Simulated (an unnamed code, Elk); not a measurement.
## Second-order optical response of WSO (model structure)

Aim: the second-order susceptibility of WSO (model structure), which has no centre of inversion. The structure is a model built here, which may or may not match a known phase. The cell is first relaxed with the unnamed code.

Main program and level: Elk 11.2.3 (patched build); DFT, PBE, all-electron APW+lo, Dirac cores, scalar-relativistic bands, independent-particle optical response without local fields.

### 1. The structure

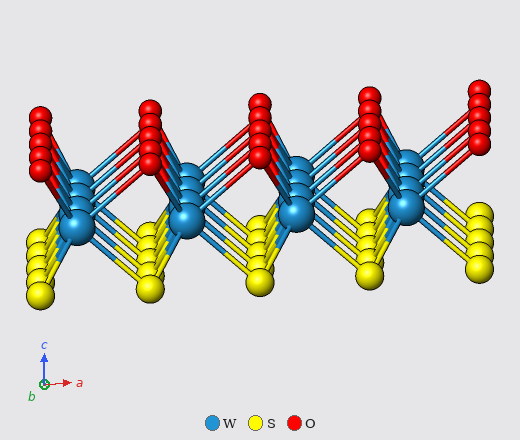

The cell as given, nearly edge on (tungsten blue, sulfur yellow, oxygen red). 4×4×1 cells are drawn. Bonds to atoms that aren't drawn are left out. Some periodic images of atoms are drawn too.

The cell holds 3 atoms: 1 W, 1 S and 1 O. Its edges and angles: a = 2.860 Å, b = 2.860 Å, c = 29.470 Å, α = 90.0°, β = 90.0°, γ = 60.0°. The S of the upper face replaced by O in a single layer of WS2. Vacuum lies along c. The height across the vacuum is the one that the program set for its solve, not the one typed.

Coordinates:

```cif
data_structure
_symmetry_space_group_name_H-M 'P 1'
_symmetry_Int_Tables_number 1
_cell_length_a 2.8600
_cell_length_b 2.8600
_cell_length_c 29.4700
_cell_angle_alpha 90.000
_cell_angle_beta 90.000
_cell_angle_gamma 60.000
_cell_volume 208.76
loop_
_atom_site_label
_atom_site_type_symbol
_atom_site_fract_x
_atom_site_fract_y
_atom_site_fract_z
_atom_site_occupancy
W1 W 0.33333 0.33333 0.32400 1
S2 S 0.00000 0.00000 0.27647 1
O3 O 0.00000 0.00000 0.37267 1
```

### 2. Relaxation

Spectra hang on bond lengths, so the cell is first brought to its minimum.

This step: DFT, PBE, plane-wave PAW, default files, scalar-relativistic, relaxation (unnamed code).

The input, input.yaml:

```yaml
crystal:
  lattice:
    - [2.8600274251, 0.0, 0.0]
    - [1.4300137125, 2.4768564056, 0.0]
    - [0.0, 0.0, 19.130357]
  atoms:
    - { symbol: W, position: [0.3333333333, 0.3333333333, 0.49911008] }
    - { symbol: S, position: [0.0, 0.0, 0.4259033] }
    - { symbol: O, position: [0.0, 0.0, 0.5740967] }
  periodic: [true, true, false]
kpoints:
  mp_grid: { grid: [9, 9, 1] }
scf:
  occupations: { method: fermi_dirac, width: 0.05 }
hamiltonian:
  xc: pbe
output:
  forces: true
  stress: true
relax:
  f_tol: 0.02
  max_steps: 50
  cell: {}
```

On the command line:

```sh
> dft run input.yaml --threads 4 --pin off --max-ram 8192MiB --backend cpu --events-out ev --progress --plain --runs-dir out
```

Numbers of over 12 decimals in the logs are rounded to 6 here.

Output:

```text
[...]
cell:  # Å, volume = 230.5266 Å³
    - [3.005420, 3.0334987757395523e-11, 0]
    - [1.502710, 2.602770, 0]
    - [0, 0, 29.469985]
  atoms:
    - { symbol: W, position: [0.333333, 0.333333, 0.329690] }
    - { symbol: S, position: [-3.383335828935309e-17, 1.130782710290298e-17, 0.274208] }
    - { symbol: O, position: [-3.5367278210142675e-17, 1.1307827102902972e-17, 0.369246] }
[key lines of the parts left out:]
SCF converged after 7 iterations
Free energy (F): -11855.677233 eV
Fermi energy:    -4.855362 eV
P = ½ c Tr σ = -0.0108 N/m
```

It took 10 s on 4 threads of Arm Neoverse V2, shared host; peak memory 0.47 GiB.

With the open boundary the program solves in a cell lengthened to 29.5 Å along the normal; volumes below are of that cell.

Step by step:

| step | energy less that of the first step (eV) | largest force component (eV/Å) | volume (Å³) |
| --- | --- | --- | --- |
| 1 | 0.0000 | 12.3849 | 208.76 |
| 2 | -1.8044 | 1.5551 | 229.69 |
| 3 | -1.8596 | 0.0270 | 229.82 |
| 4 | -1.8596 | 0.0009 | 229.98 |
| 5* | -1.8744 | 0.0032 | 229.98 |
| 6 | -1.8744 | 0.0125 | 230.41 |
| 7 | -1.8744 | 0.0068 | 230.53 |
| 8* | -1.8746 | 0.0068 | 230.53 |

Relaxation steps marked * repeat the geometry before them on a plane-wave basis chosen anew for their cell, so energy and pressure can jump there.

The run keeps the 6 symmetry operations that it works with, so distortions that break them were not tested.

| cell as run | before | after | change |
| --- | --- | --- | --- |
| a (Å) | 2.860 | 3.005 | +5.1 % |
| b (Å) | 2.860 | 3.005 | +5.1 % |

The atoms that moved most (Å, along periodic axes as changes of fractional coordinates times the final cell, across vacuum about the mean position):

| atom | dx | dy | dz | length |
| --- | --- | --- | --- | --- |
| W1 | 0.000 | 0.000 | 0.168 | 0.168 |
| O3 | 0.000 | 0.000 | -0.101 | 0.101 |
| S2 | 0.000 | 0.000 | -0.067 | 0.067 |

The relaxed structure:

```cif
data_structure
_symmetry_space_group_name_H-M 'P 1'
_symmetry_Int_Tables_number 1
_cell_length_a 3.0054
_cell_length_b 3.0054
_cell_length_c 29.4700
_cell_angle_alpha 90.000
_cell_angle_beta 90.000
_cell_angle_gamma 60.000
_cell_volume 230.53
loop_
_atom_site_label
_atom_site_type_symbol
_atom_site_fract_x
_atom_site_fract_y
_atom_site_fract_z
_atom_site_occupancy
W1 W 0.33333 0.33333 0.32969 1
S2 S 0.00000 0.00000 0.27421 1
O3 O 0.00000 0.00000 0.36925 1
```

The relaxation ends with a largest force component of 0.0068 eV/Å.

### 3. Ground state

First the ground state: is it a metal or has it a gap?

This step: DFT, PBE, all-electron APW+lo, Dirac cores, scalar-relativistic bands, ground state (Elk 11.2.3 (patched build)).

The cell differs from the one that the last finished run ended in (c 29.470 → 19.130 Å).

The input, elk.in:

```
tasks
  0
  120

xctype
  20

nempty
  30

lorbcnd
  .true.

rgkmax
  7.0

swidth
  0.0018375

maxscl
  100

epsengy
  1e-05

sppath
  './'

avec
  5.679421508912 0.000000000000 0.000000000000
  2.839710754456 4.918523305518 0.000000000000
  0.000000000000 0.000000000000 36.151135396317

atoms
  3
  'W.in'
  1
  0.333333333333 0.333333333333 0.512267412200   0.000 0.000 0.000
  'S.in'
  1
  1.000000000000 0.000000000000 0.426797717400   0.000 0.000 0.000
  'O.in'
  1
  1.000000000000 0.000000000000 0.573202282600   0.000 0.000 0.000

ngridk
  21 21 1
```

On the command line:

```sh
> OMP_NUM_THREADS=4 elk
```

Output:

```text
┌─────────────────────────┐
│ Elk code version 11.2.3 │
└─────────────────────────┘

All units are atomic (Hartree, Bohr, etc.)

┌─────────────────────────────────────────────────┐
│ Ground-state run starting from atomic densities │
└─────────────────────────────────────────────────┘

Lattice vectors :
   5.679421509       0.000000000       0.000000000
   2.839710754       4.918523306       0.000000000
   0.000000000       0.000000000       36.15113540

Reciprocal lattice vectors :
   1.106307270     -0.6387268004       0.000000000
[...]
atom 1                    :    14.49959772     (  0.1040217033E-03)
  species : 3 (O)
   atom 1                    :    6.886812552     (  0.5146013171E-08)
 total in muffin-tins        :    92.70318989
 total calculated charge     :    97.99736021
 total charge                :    98.00000000
 error                       :   0.2639792550E-02

┌──────────────────────────────┐
│ Self-consistent loop stopped │
└──────────────────────────────┘

Warning : core states of species 2 leak from the muffin-tin :   0.1040217033E-03

Warning : the occupied levels lie far from the species files' linearisation energy :   0.3616062849

Wrote STATE.OUT
[key lines of the parts left out:]
total energy                :     -16640.634477571
```

Read-outs, printed or worked out from the files:

```
total energy           : -16641 Ha
Fermi energy           : -0.6915 eV
DOS at the Fermi level : 1.50e-7 states/eV/cell
gap on the k-mesh      : 1.547 eV
direct gap on the mesh : 2.335 eV
```

There is a gap, 1.55 eV on this mesh (points off the mesh can give less).

### 4. Independent particles

With the density converged, the vertical transitions are summed over the zone.

This step: DFT, PBE, all-electron APW+lo, Dirac cores, scalar-relativistic bands, independent-particle optical response without local fields (Elk 11.2.3 (patched build)).

Changes to elk.in since step 3:

```diff
@@ -1,4 +1,7 @@
 tasks
-  0
-  120
+  121
+
+optcomp
+  1 1
+  3 3
 
@@ -17,9 +20,7 @@
 swidth
-  0.0018375
+  0.0073499
 
-maxscl
-  100
-
-epsengy
-  1e-05
+wplot
+  400 100 0
+  0.0 0.55124
```

On the command line:

```sh
> OMP_NUM_THREADS=4 elk
```

Output:

```text
┌─────────────────────────────────┐
│ Elk code version 11.2.3 started │
└─────────────────────────────────┘

Info(readinput): the functional depends on the density's gradient
 muffin-tin radial points multiplied by    2.00000
 (not where nrmtscf is given)

┌────────────────────┐
│ Current task : 121 │
└────────────────────┘
Info(checkmt): changed muffin-tin radius of species 1 (W) from   2.8000 to   2.3125
Info(checkmt): changed muffin-tin radius of species 2 (S) from   2.2000 to   2.1429
Info(checkmt): changed muffin-tin radius of species 3 (O) from   1.8000 to   1.5262

Info(findsymcrys): atomic basis shift (lattice) :
  0.6666666667      0.6666666667      0.4877325878
See GEOMETRY.OUT for new atomic positions

Info(dielectric):
 dielectric tensor written to EPSILON_ij.OUT
 optical conductivity written to SIGMA_ij.OUT
 for components
  i = 1, j = 1
  i = 3, j = 3

┌──────────────────┐
│ Elk code stopped │
└──────────────────┘
```

Numbers from this step:

```
static polarisability along x : 5.425 Å
strongest absorbance peak     : 4.986 eV
peak absorbance               : 19.94 %
```

The absorbance of the free sheet, E ∥ x has structure finer than the step of the table below, so its rows give means over 1 eV, whole bins alone (the curve runs from 0 to 15.0 eV). Peaks (eV: height): 3.3: 12.6, 5.0: 19.9, 8.6: 14.5.

Values under the direct gap are tails of Lorentzian lines. Absorbance of the free sheet, E ∥ x against photon energy; means over each step:

| photon energy (eV) | absorbance of the free sheet, E ∥ x (%) |
| --- | --- |
| 1 | 0.141 |
| 2 | 2.31 |
| 3 | 11.0 |
| 4 | 11.5 |
| 5 | 17.0 |
| 6 | 14.1 |
| 7 | 11.7 |
| 8 | 13.2 |
| 9 | 12.6 |
| 10 | 9.83 |
| 11 | 8.71 |
| 12 | 9.59 |
| 13 | 6.58 |
| 14 | 6.55 |

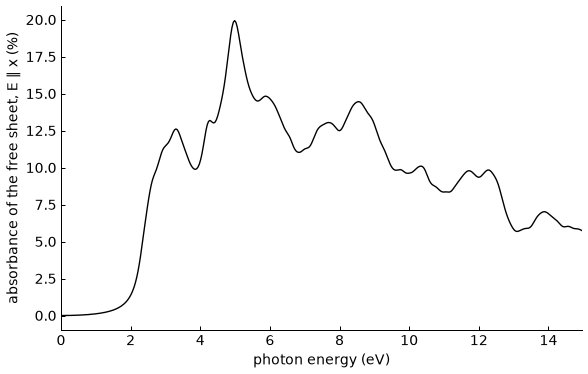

Absorbance of the free sheet, E ∥ x, plotted against photon energy.

### 5. Second-harmonic generation

χ(2) couples two photons to one and vanishes in a crystal with a centre of inversion.

This step: DFT, PBE, all-electron APW+lo, Dirac cores, scalar-relativistic bands, independent-particle second-harmonic generation (Elk 11.2.3 (patched build)).

Changes to elk.in since step 4:

```diff
@@ -1,7 +1,8 @@
 tasks
-  121
+  125
 
 optcomp
-  1 1
-  3 3
+  1 1 2
+  1 1 3
+  3 1 1
 
@@ -20,7 +21,7 @@
 swidth
-  0.0073499
+  0.0018375
 
 wplot
-  400 100 0
-  0.0 0.55124
+  240 100 0
+  0.0 0.2205
```

On the command line:

```sh
> OMP_NUM_THREADS=4 elk
```

Output:

```text
┌─────────────────────────────────┐
│ Elk code version 11.2.3 started │
└─────────────────────────────────┘

Info(readinput): the functional depends on the density's gradient
 muffin-tin radial points multiplied by    2.00000
 (not where nrmtscf is given)

Info(elk): several copies of Elk may be running in this path
(this could be intentional, or result from a previous crash,
 or arise from an incorrect MPI compilation)

┌────────────────────┐
│ Current task : 125 │
└────────────────────┘
Info(checkmt): changed muffin-tin radius of species 1 (W) from   2.8000 to   2.3125
[...]
0.6666666667      0.6666666667      0.4877325878
See GEOMETRY.OUT for new atomic positions

Info(nonlinopt):
 Following the convention in Phys. Rev. B 48, 11705 (1993) and
 Phys. Rev. B 53, 10751 (1996), the second-order response
 functions χ_II(-2ω;ω,ω), η_II(-2ω;ω,ω) and i/2ω σ_II(-2ω;ω,ω)
 were written to the files CHI_II_2WWW_abc.OUT,
 ETA_II_2WWW_abc.OUT and SIGMA_II_2WWW_abc.OUT, respectively

 The total second-order response function χ(-2ω;ω,ω) was
 written to the file CHI_2WWW_abc.OUT

 This was done for Cartesian components :
  a = 1, b = 1, c = 2
  a = 1, b = 1, c = 3
  a = 3, b = 1, c = 1

┌──────────────────┐
│ Elk code stopped │
└──────────────────┘
```

Read-outs, printed or worked out from the files:

* largest chi(2) component at low energy: 40.80 nm pm/V
* largest chi(2) at a resonance: 714.2 nm pm/V

|χ(2)(−2ω;ω,ω)| against pump photon energy; values in nm pm/V:

| pump photon energy (eV) | xxy | xxz | zxx |
| --- | --- | --- | --- |
| 0.25 | 43.2 | 20.0 | 9.32 |
| 0.50 | 52.1 | 23.0 | 10.4 |
| 0.75 | 73.6 | 30.4 | 12.5 |
| 1.00 | 138 | 52.5 | 16.5 |
| 1.25 | 359 | 101 | 25.0 |
| 1.50 | 394 | 112 | 43.8 |
| 1.75 | 168 | 138 | 40.6 |
| 2.00 | 215 | 180 | 189 |
| 2.25 | 259 | 221 | 168 |
| 2.50 | 692 | 305 | 445 |
| 2.75 | 393 | 44.0 | 86.7 |
| 3.00 | 347 | 153 | 126 |
| 3.25 | 353 | 135 | 233 |
| 3.50 | 181 | 101 | 268 |
| 3.75 | 162 | 133 | 291 |
| 4.00 | 201 | 136 | 127 |
| 4.25 | 145 | 81.3 | 237 |
| 4.50 | 184 | 64.7 | 240 |
| 4.75 | 110 | 146 | 163 |
| 5.00 | 198 | 166 | 119 |
| 5.25 | 192 | 108 | 34.0 |
| 5.50 | 23.1 | 67.3 | 54.5 |
| 5.75 | 23.3 | 43.2 | 107 |

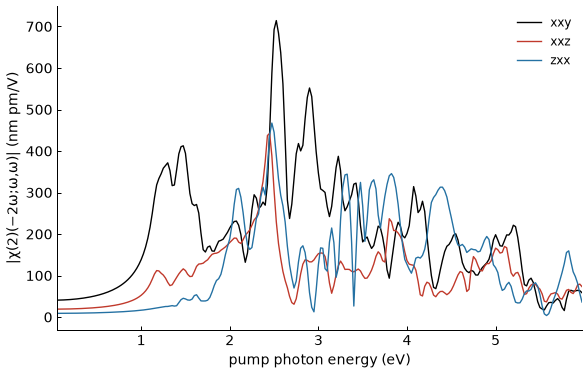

|χ(2)(−2ω;ω,ω)| against pump photon energy.

### 6. Outcome

```yaml
static_polarisability_along_x: 5.43 Å
strongest_absorbance_peak: 4.99 eV
peak_absorbance: 19.9 %
largest_chi_2_component_at_low_energy_second_harmonic_generation_xxy: 40.8 nm pm/V
```

The largest component at low energy is 40.8 nm pm/V; the highest resonance of the components run reaches 714 nm pm/V on the program's fine grid, a height that hangs on mesh and broadening. Excitons and phonon-assisted transitions are missing, and so are local fields; PBE gaps are as a rule too small, which pulls the onset down and the polarisability up. Spin-orbit coupling is left out although heavy atoms are present. The sum runs over mesh points, so small or evenly spaced maxima can still be ripples of the mesh. In the base run the cell is 19.1 Å high, and the in-plane polarisability is (ε − 1) times that height over 4π; a run in another cell uses its own height. These are independent-particle sums without local fields or excitons, and a gap that is too small makes χ(2) too large. The scripts print values over the cell's volume; the tables give them times the cell height, 1.91 nm. Far below the gap xxz and zxx should agree (Kleinman symmetry); they don't here, so these values are doubtful. Besides steps told in other documents, this task had 3 steps that ran out of time; those not told in a step above aren't shown.

[Machine, clock and banner lines and Python warnings are left out of the logs.]

[Logs are printed without paths, hosts, clocks, repeated set-up lines and the standing remarks that a program may print on its own settings, such as how far it seeks lower states.]

[Hosts, paths, dates, database ids (printed as entryN), source tags and the programs' standing remarks are cut or masked in the printed files.]
